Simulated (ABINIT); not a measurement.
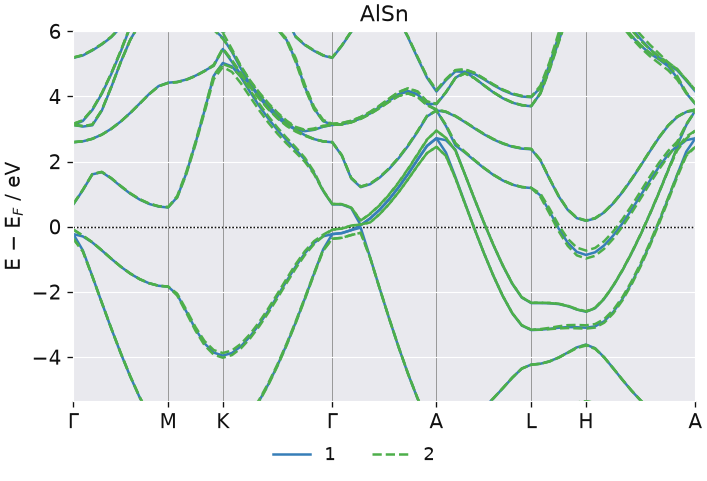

Band structures of AlSn, space group P-6m2 (No. 187), 2 atoms in the cell (a = 4.198 Å, c = 3.307 Å (hexagonal axes)), by two methods on the same cell. Each is counted from its own Fermi level.

Q: Which curve is which? The methods: PBE, PBE+SOC.

A: 1 is PBE; 2 is PBE+SOC. PBE gives a metal and PBE+SOC gives a metal. Spin-orbit coupling splits levels that are degenerate without it.

Settings. PBE: JTH PAW PBE v2.0, no spin polarisation, no spin-orbit coupling, 7×7×8 k mesh, 599 eV cutoff, Fermi-Dirac smearing of 0.05 eV (ABINIT 10.8.3 (patched build)). PBE+SOC: JTH PAW PBE v2.0, spin-orbit coupling, no magnetisation, 7×7×8 k mesh, 599 eV cutoff, Fermi-Dirac smearing of 0.05 eV (ABINIT).

The cell comes from a database of computed structures, and whether it is the stable form of this composition wasn't checked.

Wall times with 2 atoms in the input: PBE band structure, 58 s; PBE band structure with spin-orbit coupling, 5.8 min. They ran on one thread of Arm Neoverse V1. The times give a sense of scale, and aren't a controlled comparison. The hosts were shared, so the times are rough.
